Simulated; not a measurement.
CuPt: single-point calculation

CuPt (R-3m, 2 atoms in the cell), computed with DFT, PBE, plane waves, PAW, Ueff = 4 eV on Cu d, no spin polarisation.

The structure derives from a Materials Project entry. Figures and captions count atoms from 1; the log counts them from 0 in places.

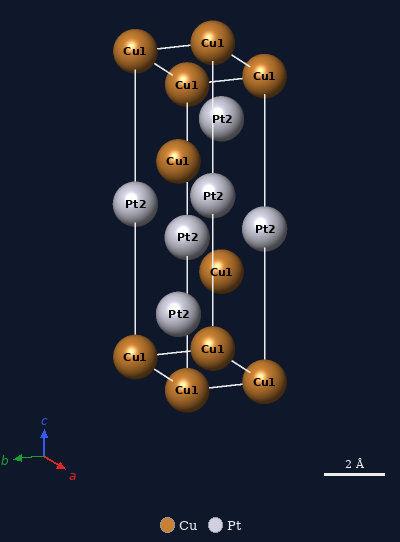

Fig. 1: The structure (spheres-only view of the cell 3 times as large as that of the calculation, set on its symmetry axes, seen at an oblique angle; atoms are numbered from 1 in the order of the input).

Summary

```csv
quantity,value
outcome,converged
space group (tolerance 0.01 Å),R-3m (166)
electrons treated,37
free energy,−19147.8091 eV
Fermi energy,22.592 eV
gap on the k-point mesh,none (metallic)
pressure,35.74 GPa
largest force (length of the vector),under 0.001 eV/Å
hardware,"1 thread of Arm Neoverse V2, 24 GiB of memory available, shared host"
wall time,33 s
peak memory,0.67 GiB
```

Notes

Settings chosen away from the usual ones: hamiltonian.hubbard set to {"sites": [{"species": "Cu", "l": "d", "u_eff": 4.0}], "double_counting": "fll"}. Spin–orbit coupling is left out, which matters for Pt. The cell is under a pressure of 36 GPa at this level, so it is not at its equilibrium volume.

Input file
```yaml
crystal:
  lattice:
    - [1.3165913525, 0.7601343718, 4.1074027159]
    - [-1.3165913525, 0.7601343718, 4.1074027159]
    - [0.0, -1.5202687435, 4.107402716]
  atoms:
    - { symbol: Cu, position: [0.0, 0.0, 0.0] }
    - { symbol: Pt, position: [0.5, 0.5, 0.5] }
basis:
  ecutwfc: 420
kpoints:
  mp_grid: { grid: [18, 18, 18] }
hamiltonian:
  xc: pbe
  hubbard: { sites: [{ species: Cu, l: d, u_eff: 4.0 }], double_counting: fll }
scf:
  occupations: { method: gaussian, width: 0.1 }
output:
  forces: true
  eigenvalues: true
  stress: true
```

Run as:
```bash
dft run input.yaml --threads 1 --pin off --max-ram 2560MiB --backend cpu --events-out ev --progress --plain --runs-dir out
```

The program's output
```
basis.fft_grid_basis auto: the FFT boxes are laid along the combinations [[1, 0, -1], [0, 1, -1], [0, 0, 1]] of the cell's own vectors, 2.633, 2.633 and 4.380 Å long. The dense box has 18×18×30 points. Along the cell's own vectors, as sized, it would have 30×30×30, 2.78 times as many. Of the 12 symmetry operations that the crystal satisfies within crystal.symmetry.tolerance (time reversal apart; of a slab, those that keep its plane) the dense box along the cell's own vectors carries 12, and the one as laid loses 8 of those. basis.fft_grid_basis: typed keeps the cell's own vectors: state it where this run's energies or levels are differenced outside the engine with another run's, or held beside a run that keeps those vectors.
Cu: projections on atomic orbitals take those of the free atom [Ne] 3s2 3p6 3d10 4s1, of charge +0.00 (hamiltonian.pseudopotentials.projection_atoms); the dataset's partial waves leave at most 2.0e-6 of an orbital's norm unspanned inside its sphere
Pt: projections on atomic orbitals take those of the free atom [Kr 4d10 4f14] 5s2 5p6 5d9 6s1, of charge +0.00 (hamiltonian.pseudopotentials.projection_atoms); the dataset's partial waves leave at most 9.1e-5 of an orbital's norm unspanned inside its sphere
Engine: dft, aarch64-unknown-linux-gnu
Pseudopotentials: kind: paw
Pseudopotential: Cu, paw, valence charge 19, recommended cutoff 420 eV (normal), Cu.paw
Pseudopotential: Pt, paw, valence charge 18, recommended cutoff 420 eV (normal), Pt.paw
Functional definition: PBE
  parameter kappa = 0.804
  parameter beta = 0.06672455060314922
  exchange = pbe_x(kappa = kappa, mu = beta*pi^2/3)
  correlation = pbe_c(beta = beta)
Crystal: 2 atoms, lattice volume = 24.664 Å³
Basis set: ecut = 420 eV, 493 PW (Γ), FFT grids on a1−a3, a2−a3, a3, exchange–correlation on 36×36×60 points (8 copies of the dense FFT grid, shifted against one another)
Bands: 23, of which v1, the nominal top of the filled ones, is band 19 counted from 1 (18 counted from 0)
Symmetry: 12 space group operations
Space group: R-3m (ITA 166), of the structure as read, at distance tolerance 2.9e-5 Å
k-points: 580 of 5832
Non-local potential: Cu, projectors of the file, l = 0: 3, l = 1: 2, l = 2: 3, l = 3: 1
Non-local potential: Pt, projectors of the file, l = 0: 3, l = 1: 2, l = 2: 2, l = 3: 1
PAW form: soft (Blöchl's): semilocal exchange-correlation on the pseudo side does not see the compensation charge
PAW one-centre angular grid: Cu, 590 points (default); XC on 64 Gauss nodes
PAW one-centre angular grid: Pt, 590 points (default); XC on 64 Gauss nodes
Initial density: superposition of atomic densities (chi_scale 0.1, normalization cell, long waves kept (reshape's long-wave potential 0.00 eV rms))
Initial wavefunctions: pseudopotential atomic-orbital guess
Functional: x = pbe(κ = 0.804, μ = 0.2195149727645171), c = pbe(β = 0.06672455060314922)
SCF iter   1: F=—  HF=-19149.443194 eV  |F-HF|=—  |Δ(HF+E_count)|=         —  Δρ=1.41e-1  dr2=7.74e0  ethr=3.10e-3  ⟨swp⟩=4.8  Hψ=49544  notcnv=0
preconditioner: auto → none  [metal: Δε(μ)=0.007 eV  Ē_g=12.540 eV  σ=0.100 eV  W_gap=0.04  n_scr=8 (ndim 8)  ℏωp=34.3 eV  f_vac=0.000  D(μ)=1.00/eV (n_scr^D=2)  sad-step TF]
SCF iter   2: F=—  HF=-19148.018864 eV  |F-HF|=—  |Δ(HF+E_count)|=    1.42e0  Δρ=6.19e-2  dr2=1.04e0  ethr=3.10e-3  ⟨swp⟩=2.7  Hψ=27406  notcnv=0  defer=277
SCF iter   3: F=—  HF=-19147.985545 eV  |F-HF|=—  |Δ(HF+E_count)|=   3.33e-2  Δρ=6.29e-2  dr2=5.22e-1  ethr=2.82e-3  ⟨swp⟩=2.2  Hψ=27328  notcnv=0  defer=249
SCF iter   4: F=—  HF=-19147.808125 eV  |F-HF|=—  |Δ(HF+E_count)|=   1.77e-1  Δρ=2.40e-2  dr2=1.04e-1  ethr=1.41e-3  ⟨swp⟩=2.2  Hψ=25052  notcnv=0  defer=249
SCF iter   5: F=—  HF=-19147.808117 eV  |F-HF|=—  |Δ(HF+E_count)|=   7.55e-6  Δρ=4.11e-3  dr2=3.49e-3  ethr=2.82e-4  ⟨swp⟩=2.0  Hψ=20155  notcnv=0  defer=242
SCF iter   6: F=—  HF=-19147.809102 eV  |F-HF|=—  |Δ(HF+E_count)|=   9.85e-4  Δρ=9.61e-4  dr2=1.32e-4  ethr=9.44e-6  ⟨swp⟩=2.1  Hψ=22944  notcnv=0  defer=242
SCF iter   7: F=—  HF=-19147.809128 eV  |F-HF|=—  |Δ(HF+E_count)|=   2.64e-5  Δρ=3.04e-4  dr2=1.40e-5  ethr=3.56e-7  ⟨swp⟩=2.6  Hψ=21379  notcnv=0  defer=242
SCF iter   8: F=—  HF=-19147.809131 eV  |F-HF|=—  |Δ(HF+E_count)|=   2.62e-6  Δρ=4.91e-5  dr2=5.31e-7  ethr=3.79e-8  ⟨swp⟩=2.5  Hψ=17986  notcnv=0  defer=242
SCF iter   9: F=-19147.809131 eV  HF=-19147.809131 eV  |F-HF|=8.85e-9  |Δ(HF+E_count)|=   1.03e-7  Δρ=7.19e-6  dr2=8.99e-9  ethr=2.70e-10  ⟨swp⟩=6.3  Hψ=51672  notcnv=0
SCF 1 converged in 9 iterations: F = -19147.809131 eV  dr2 = 8.99e-9
  greatest PAW one-centre occupation: 1.000 electrons in one spin orbital (limit 2), on the Pt atom at site 1 (counted from 0), in its partial waves of l = 0
SCF converged after 9 iterations
Free energy (F): -19147.809131 eV
Harris-Foulkes:  -19147.809131 eV  (|F-HF|=8.85e-9)
Internal energy: -19147.802768 eV  (E = F + TS)
E sigma→0 (E₀):  -19147.805949 eV
Entropy (-TS):   -0.006363 eV (-3.182 meV/atom)
Fermi energy:    22.592158 eV
--- Per-component energies (eV) ---
  E_band       = -400.945605
  E_kinetic    = 945.407176
  E_local      = -5354.045822  (includes V_loc(G=0)·N_el)
  E_nonlocal   = 597.288105
  E_hartree    = 2301.862267
  E_xc         = -353.802132
  E_vxc        = -421.773487  (∫ρ·V_xc dr)
  E_hubbard    = 0.313438  (on-site DFT+U / exact-exchange correction)
  E_vhub       = -19.053566  (the Hubbard potential's part of the band-sum identity)
  E_paw        = -11123.543040  (= ΣΔE_a)
  E_vpaw       = -752.490010  (= ΣTr[D̂ρ^β])
  E_aug_tail   = 0.000503  (compensation charges beyond the density's cutoff)
  E_ewald      = -6161.283263
  E_smearing   = -0.006363  (= −TS)
  E_closure    = -0.000000  (closes the sum)
  Σ components = -19147.809131   (vs F -19147.809131, Δ=0.00e0)
--- Forces (eV/Å), atoms counted from 1 ---
  atom   1  Cu    -0.00000000     0.00000000    -0.00000000
  atom   2  Pt     0.00000000    -0.00000000     0.00000000
  max |Σ_I F_I| component: 7.21e-29 eV/Å
--- Stress (GPa, compression-positive) ---
       34.703633       0.000000       0.000000
        0.000000      34.703633       0.000000
        0.000000       0.000000      37.825635
  P = ⅓ Tr σ = 35.7443 GPa (357.443 kbar)
--- Band table (eV; the first three rows and the last of 580) ---
  k-point 0: bands = ["-89.0065", "-76.0591", "-46.4272", "-46.3691", "-46.3691", "-30.1504", "-30.0886", "-30.0886", "12.0617", "15.3339", "18.0433", "18.0433", "18.3285", "18.3285", "18.6628", "19.7735", "19.7735", "22.0661", "22.0661", "22.3791", "29.4401", "37.9175", "41.5596"]
  k-point 1: bands = ["-89.0063", "-76.0576", "-46.4270", "-46.3710", "-46.3696", "-30.1482", "-30.1084", "-30.0934", "12.1875", "15.4188", "17.9782", "18.1098", "18.2939", "18.3588", "18.6876", "19.7039", "19.8079", "21.1908", "22.0250", "23.3469", "29.4629", "38.1293", "41.3884"]
  k-point 2: bands = ["-89.0055", "-76.0532", "-46.4263", "-46.3763", "-46.3710", "-30.1652", "-30.1417", "-30.1071", "12.5538", "15.6628", "17.7973", "18.1911", "18.2837", "18.4531", "18.7593", "19.5015", "19.9271", "20.3380", "21.9066", "24.4812", "29.5543", "38.5415", "39.9996"]
  k-point 579: bands = ["-89.0067", "-76.0557", "-46.4261", "-46.3691", "-46.3691", "-30.1564", "-30.0892", "-30.0892", "13.3808", "15.6124", "18.3030", "18.3246", "18.5740", "18.5740", "18.6524", "18.6524", "19.2174", "19.2174", "21.4720", "21.4720", "35.8290", "38.4270", "39.7254"]
Occupation matrices written to [file]
```
